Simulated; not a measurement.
# SnSeS (slab): what the fields show

```cif
data_structure
_symmetry_space_group_name_H-M 'P 1'
_symmetry_Int_Tables_number 1
_cell_length_a 3.7452
_cell_length_b 3.7452
_cell_length_c 23.6676
_cell_angle_alpha 90.000
_cell_angle_beta 90.000
_cell_angle_gamma 120.000
_cell_volume 287.50
loop_
_atom_site_label
_atom_site_type_symbol
_atom_site_fract_x
_atom_site_fract_y
_atom_site_fract_z
_atom_site_occupancy
Se1 Se 0.00000 0.00000 0.19013 1
Sn1 Sn 0.33333 0.66667 0.25857 1
S1 S 0.66667 0.33333 0.32029 1
Se2 Se 0.16667 0.66667 0.45233 1
Sn2 Sn 0.50000 0.33333 0.52070 1
S2 S 0.83333 0.00000 0.58248 1
```

These are results of DFT PBE+D3(BJ), scalar-relativistic, plane waves, PAW, not measurements.

Core electrons are frozen (PAW), and the valence fields are smoothed inside the atomic spheres.

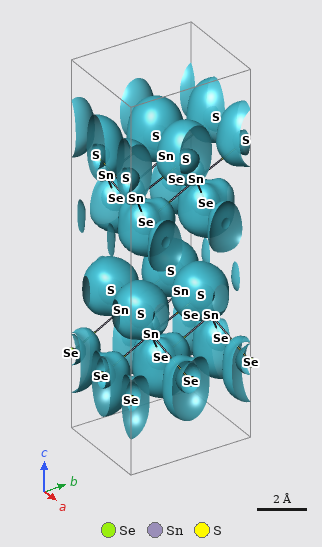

Figure 1. Isosurface of the ELF at 0.7 (cyan), seen slightly off an axis. Core shells and regions of very low density are left out. Sticks mark near contacts.

> Identify the bonds, lone pairs and shells in this picture.

The surface consists of two regions wrapped around S (the valence shell of each) and two regions wrapped around Se (the valence shell of each), counted in one cell of 6 atoms. Counts are for one cell; the picture repeats the cell along the surface. Along the contacts the grid gives the following. Sn–S (2.61 Å): the ELF peaks at about 0.85 in the valence shell of S, 0.8 Å from its nucleus, and is about 0.55 at the midpoint. Sn–Se (2.70 Å): the ELF is about 0.60 at the midpoint.

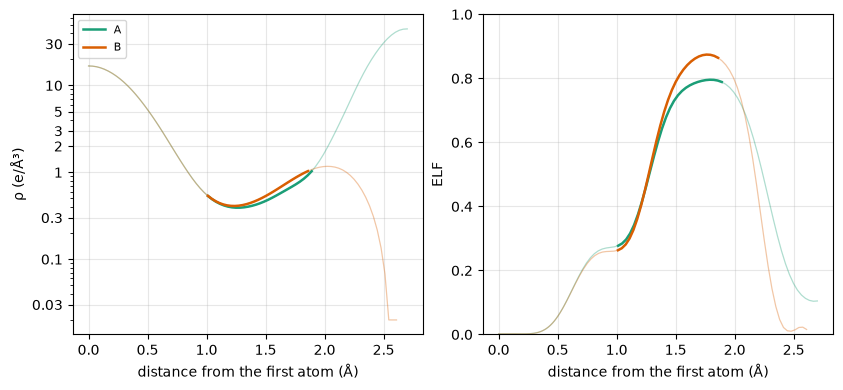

Figure 2. Valence pseudo-density and electron localisation function along straight lines between neighbouring atoms. Thin, pale parts lie inside the atomic spheres.

> Which curve belongs to which contact (Sn–S and Sn–Se)? The first atom named is at distance zero.

Curve A: Sn–Se (2.70 Å): ρ is about 0.4 e/Å³ halfway; the ELF is about 0.60 at the midpoint. Curve B: Sn–S (2.61 Å): ρ is about 0.42 e/Å³ halfway; the ELF peaks at about 0.85 in the valence shell of S, 0.8 Å from its nucleus, and is about 0.55 at the midpoint.

> Does the calculation give a band gap?

It is gapped, with a Kohn–Sham gap of 0.63 eV on the k-point mesh (the band edges may lie off the mesh, which would make the gap smaller).

Time and hardware: the PBE+D3(BJ) relaxation behind this (6 atoms in its input) needed 49 s of wall time on 4 threads of Intel Xeon 6975P-C (Granite Rapids), with a peak memory of 0.99 GiB. Command: `dft run input.yaml --threads 4 --pin off --max-ram 12288MiB --backend cpu --events-out ev --progress --plain --runs-dir out`. The host was shared with other jobs. The program was a development build.
